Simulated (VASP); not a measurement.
# GaSb: density of states

GaSb (space group F4̄3m, No. 216), a = 6.051 Å. Computed with LDA in VASP (11 × 11 × 11 k-points). The cell was relaxed with LDA. Zero is the top of the valence band.

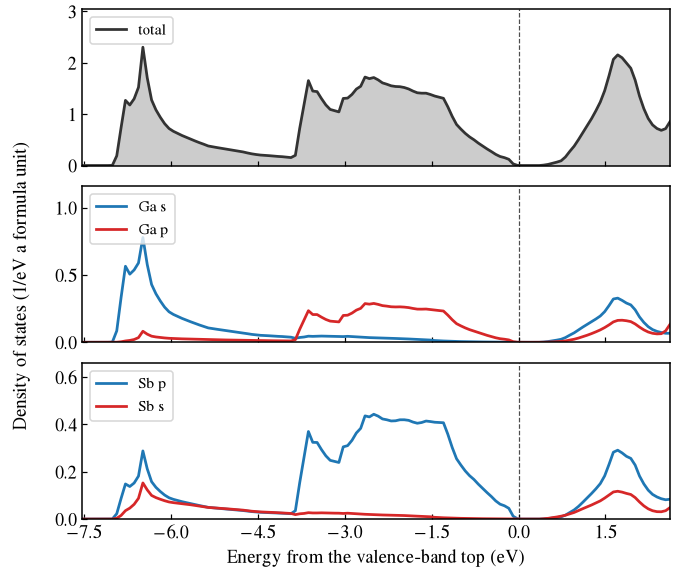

Between 0 and 0.11 eV the mesh has no states: that is the gap. From about −6.9 eV up to zero the filled states follow one another without a break and hold 6 electrons a formula unit. The run's other 12 electrons a formula unit lie deeper. Gaps from LDA tend to be too small. Just above the gap the states are so sparse that the curve seems empty up to about 0.5 eV. The curves by orbital count only what lies inside spheres round the atoms. Spin–orbit coupling is left out; with Sb in the crystal it would split and shift some of these bands, gaps included.

Run time: 9.6 s on 2 MPI ranks of Intel Xeon 6975P-C (Granite Rapids), shared host (VASP, SCF and DOS, LDA, GaSb, 2 atoms, k-mesh 11×11×11, cutoff 400 eV).
